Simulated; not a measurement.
# FH₇OSi₃: trial inputs and their diagnosis

3 inputs were typed for FH₇OSi₃. Each is run as it stands; the log then has to tell whether the result can be used.

The runs use an electronic-structure code, Gaussian basis; the settings change from run to run.

**1. The relaxed structure**

An earlier PBE0-D4 in a triple-zeta def2 set relaxation fixed the geometry.

12 atoms, charge 0, spin multiplicity 1.

Atoms are counted from 1 here; the program's logs count them from 0.

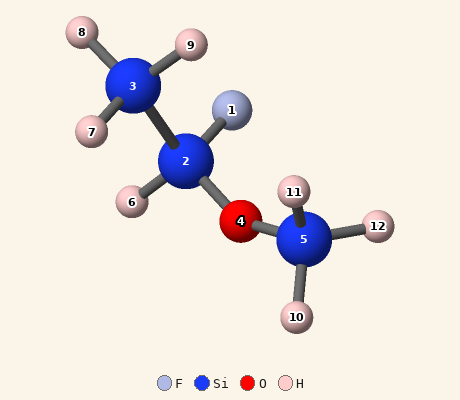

The geometry (fluorine light blue, silicon blue, oxygen red, hydrogen pink); atoms are numbered from 1 in the order of the file.

Coordinates:

```csv
atom,x (Å),y (Å),z (Å)
F1,-1.81317,-1.38089,-0.85927
Si2,-1.30468,-0.08660,-0.06663
Si3,-0.20636,1.31394,-1.59543
O4,-0.30434,-0.56294,1.11975
Si5,1.19292,-1.07090,1.55650
H6,-2.49816,0.51937,0.56985
H7,0.31576,2.51141,-0.88251
H8,-1.15433,1.75735,-2.65208
H9,0.93186,0.59593,-2.22889
H10,1.45475,-0.60630,2.93939
H11,2.20650,-0.49402,0.63412
H12,1.25614,-2.55163,1.49920
```

**2. Try 1**

in.yaml

```yaml
crystal:
  periodic: [false, false, false]
  atoms:
    - {symbol: F, position_ang: [-1.926865, -1.326658, -0.835227]}
    - {symbol: Si, position_ang: [-1.236018, -0.071226, 0.020059]}
    - {symbol: Si, position_ang: [0.033738, 1.331643, -1.509471]}
    - {symbol: O, position_ang: [-0.116999, -0.538206, 1.210322]}
    - {symbol: Si, position_ang: [1.186914, -1.045051, 1.475324]}
    - {symbol: H, position_ang: [-2.419966, 0.766856, 0.570442]}
    - {symbol: H, position_ang: [0.224379, 2.489731, -0.998509]}
    - {symbol: H, position_ang: [-1.224429, 1.626680, -2.550089]}
    - {symbol: H, position_ang: [0.843847, 0.531262, -2.405393]}
    - {symbol: H, position_ang: [1.518588, -0.572576, 2.797166]}
    - {symbol: H, position_ang: [2.166713, -0.525896, 0.664537]}
    - {symbol: H, position_ang: [1.241012, -2.598201, 1.471655]}
basis:
  gaussian: {orbitals: def2-TZVP}
hamiltonian: {xc: {name: wPBEh}}
relax: {f_tol: 0.001, max_steps: 1}
output: {forces: true}
```

Started as:

```bash
$ dft run in.yaml --threads 4 --pin off --events-out ev --progress --plain --max-ram 10444MiB
```

The program printed:

```text
Functional definition: wPBEh
  name "wPBEh"
  cite "Heyd, Scuseria & Ernzerhof, J. Chem. Phys. 118, 8207 (2003) doi:10.1063/1.1564060"
  cite "Krukau, Vydrov, Izmaylov & Scuseria, J. Chem. Phys. 125, 224106 (2006) doi:10.1063/1.2404663"
  cite "Heyd & Scuseria, J. Chem. Phys. 120, 7274 (2004) doi:10.1063/1.1668634"
  cite "Ernzerhof & Perdew, J. Chem. Phys. 109, 3313 (1998) doi:10.1063/1.476928"
  cite "Perdew, Burke & Ernzerhof, Phys. Rev. Lett. 77, 3865 (1996) doi:10.1103/PhysRevLett.77.3865"
  parent pbe
  parameter a = 0.25
  parameter omega = 0.11/bohr
  exchange = wpbe_x - a*pbe_x_sr(omega) + a*exact_x_sr(omega)
  correlation = pbe_c
1419 factors; their error is unknown
165 factors; integrals over basis functions are off by at most 1.8e-7 eV
mean field evaluation 1: about -28495.0489 eV, gradient 6.5e1 eV
mean field evaluation 2: about -28480.9989 eV, gradient 1.1e2 eV
mean field evaluation 4: about -28501.4841 eV, gradient 5.9e0 eV
mean field evaluation 8: about -28501.5399 eV, gradient 2.9e-1 eV
mean field evaluation 16: about -28501.6561 eV, gradient 1.1e-4 eV
mean field -28501.65611346 eV, -1047.4165430533 hartree, gradient 1.6e-5 eV, S^2 0.000000; 0 other end points of the search recorded, 0 dependent functions left out
the calculation of the forces begins
reference -28501.65616542 eV, -1047.4165449626 hartree; 33, 33 occupied and 182, 182 virtual orbitals, 1419 factors
relax step   1: F+E_penalty+E_count = -28501.65611346 eV  Δ(F+E_penalty+E_count) = +0.000e0 eV  max|allowed force component| = 1.318e1 eV/Å  Δτ_max = 0.0000 Å  (29 SCF iters, accepted)
Error: geometry relaxation did not converge after 1 steps: max|allowed force component| = 1.32e1 eV/Å (threshold 1.0e-3). Raise `relax.max_steps` over both its present limit and 1, loosen `relax.f_tol`, or start from a geometry closer to equilibrium. Where this run's directory can be resumed (`checkpoint.write`), a resume goes on for up to `relax.max_steps` more
```

Wall time 5 s (4 threads of Arm Neoverse V1, shared host); peak memory 0.69 GiB.

Diagnosis: It stopped unconverged. The relaxation is allowed too few steps for its threshold. The start was also shaken off the relaxed geometry, so there is far to go. Fix: raise relax.max_steps.

**3. Try 2**

in.yaml

```yaml
crystal:
  periodic: [false, false, false]
  atoms:
    - {symbol: F, position_ang: [-1.813173, -1.380895, -0.859270]}
    - {symbol: Si, position_ang: [0.093637, 1.363935, -1.595433]}
    - {symbol: Si, position_ang: [-0.206363, 1.313935, -1.595433]}
    - {symbol: O, position_ang: [-0.304344, -0.562944, 1.119747]}
    - {symbol: Si, position_ang: [1.192923, -1.070905, 1.556502]}
    - {symbol: H, position_ang: [-2.498160, 0.519371, 0.569849]}
    - {symbol: H, position_ang: [0.315761, 2.511410, -0.882511]}
    - {symbol: H, position_ang: [-1.154327, 1.757352, -2.652078]}
    - {symbol: H, position_ang: [0.931864, 0.595933, -2.228889]}
    - {symbol: H, position_ang: [1.454749, -0.606302, 2.939391]}
    - {symbol: H, position_ang: [2.206503, -0.494024, 0.634116]}
    - {symbol: H, position_ang: [1.256142, -2.551630, 1.499201]}
basis:
  gaussian: {orbitals: def2-mTZVP}
hamiltonian: {xc: {name: wB97X}}
output: {forces: true}
```

The command is unchanged.

The program printed (excerpt; [...] marks lines left out):

```text
Functional definition: wB97X
  name "wB97X"
  cite "Chai & Head-Gordon, J. Chem. Phys. 128, 084106 (2008) doi:10.1063/1.2834918"
  cite "Becke, J. Chem. Phys. 107, 8554 (1997) doi:10.1063/1.475007"
[...]
  # The coefficients of nought are those of the uniform gas.
[...]
      + exact_x_lr(omega)
[...]
      + integral(e_c_pw_opposite_spin*poly(b97_u_opposite, 1, cos1, cos2, cos3, cos4))
1169 factors; integrals over basis functions are off by at most 7.3e-4 eV
407 factors; integrals over basis functions are off by at most 1.3e-5 eV
[...]
a density is far from that of the atoms, so the factors are made again for it
1228 factors; integrals over basis functions are off by at most 7.1e-4 eV
407 factors; integrals over basis functions are off by at most 1.3e-5 eV
[...]
Atom 2 at    -0.206363     1.313935    -1.595433 Å, force -14370.145166 -2380.003256   -17.816759 eV/Å
Atom 3 at    -0.304344    -0.562944     1.119747 Å, force    -0.348772     0.936439    -1.404184 eV/Å
Atom 4 at     1.192923    -1.070905     1.556502 Å, force    -1.139963     0.518832     0.151279 eV/Å
Atom 5 at    -2.498160     0.519371     0.569849 Å, force     1.353395    -1.236792    -0.532120 eV/Å
Atom 6 at     0.315761     2.511410    -0.882511 Å, force     8.202621     6.979115     4.110842 eV/Å
Atom 7 at    -1.154327     1.757352    -2.652078 Å, force    -6.134734    -1.289702     0.417294 eV/Å
Atom 8 at     0.931864     0.595933    -2.228889 Å, force    11.458380    -0.241614    -1.159149 eV/Å
Atom 9 at     1.454749    -0.606302     2.939391 Å, force     0.375931    -0.052484     0.146599 eV/Å
Atom 10 at     2.206503    -0.494024     0.634116 Å, force     0.365633    -0.009905    -0.074527 eV/Å
Atom 11 at     1.256142    -2.551630     1.499201 Å, force     0.159530    -0.066892    -0.017670 eV/Å
Dipole moment:     0.458746     1.500075    -1.202801 e Å
```

Wall time 16 s (4 threads of Arm Neoverse V1, shared host); peak memory 0.6 GiB.

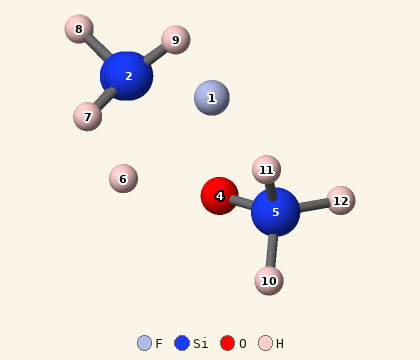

The geometry of this input.

**Diagnosis.** It ended without an error, which proves nothing about the input. One atom was put on top of another. The shortest distance is 0.30 Å (Si2–Si3), against 1.48 Å in the relaxed molecule. Its energy is no property of the relaxed molecule. To mend it, restore the atom's position.

**4. Try 3**

in.yaml

```yaml
crystal:
  periodic: [false, false, false]
  atoms:
    - {symbol: F, position_ang: [-1.269221, -0.966627, -0.601489]}
    - {symbol: Si, position_ang: [-0.782806, -0.051959, -0.046637]}
    - {symbol: Si, position_ang: [-0.123818, 0.788361, -1.116803]}
    - {symbol: O, position_ang: [-0.182606, -0.394061, 0.671848]}
    - {symbol: Si, position_ang: [0.715754, -0.749634, 0.933901]}
    - {symbol: H, position_ang: [-1.498896, 0.311623, 0.341909]}
    - {symbol: H, position_ang: [0.189457, 1.506846, -0.617757]}
    - {symbol: H, position_ang: [-0.692596, 1.230146, -1.856454]}
    - {symbol: H, position_ang: [0.652305, 0.417153, -1.560222]}
    - {symbol: H, position_ang: [1.018324, -0.363781, 2.057574]}
    - {symbol: H, position_ang: [1.323902, -0.345817, 0.380470]}
    - {symbol: H, position_ang: [0.879299, -1.530978, 1.049441]}
basis:
  gaussian: {orbitals: def2-TZVPP}
hamiltonian: {xc: {name: revPBE0}, dispersion: d3bjatm}
```

The command is unchanged.

The program printed (excerpt; [...] marks lines left out):

```text
Functional definition: revPBE0
  name "revPBE0"
  cite "Zhang & Yang, Phys. Rev. Lett. 80, 890 (1998) doi:10.1103/PhysRevLett.80.890"
  cite "Adamo & Barone, J. Chem. Phys. 110, 6158 (1999) doi:10.1063/1.478522"
  cite "Perdew, Burke & Ernzerhof, Phys. Rev. Lett. 77, 3865 (1996) doi:10.1103/PhysRevLett.77.3865"
[...]
1593 factors; their error is unknown
[...]
mean field -28382.69435476 eV, -1043.0447790561 hartree, gradient 1.3e-5 eV, S^2 0.000000; 0 other end points of the search recorded, 0 dependent functions left out
reference -28382.69439464 eV, -1043.0447805219 hartree; 33, 33 occupied and 253, 253 virtual orbitals, 1593 factors
Total energy: -28383.57223124 eV, -1043.0770404217 hartree
```

Wall time 4.6 s (4 threads of Arm Neoverse V1, shared host); peak memory 0.75 GiB.

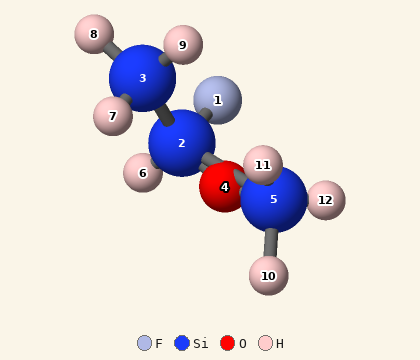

The geometry of this input.

Diagnosis: The run converged, but a converged run isn't a right one. The geometry is squeezed well below its size. The shortest distance is 0.81 Å (Si5–H12), against 1.48 Å in the relaxed molecule. Its energy is no property of the relaxed molecule. Fix: use the relaxed coordinates.

**5. How the tries ended**

```csv
try,level,ended,cause,time
1,wPBEh/def2-TZVP,not converged,the relaxation is allowed too few steps for its threshold,5 s
2,wB97X/def2-mTZVP,converged,one atom was put on top of another,16 s
3,revPBE0/def2-TZVPP,converged,the geometry is squeezed well below its size,4.6 s
```

In words: 1 not converged, 2 converged. The dangerous case is the input that converges on a wrong geometry, charge, spin, basis or grid: often only a look at the input shows it.
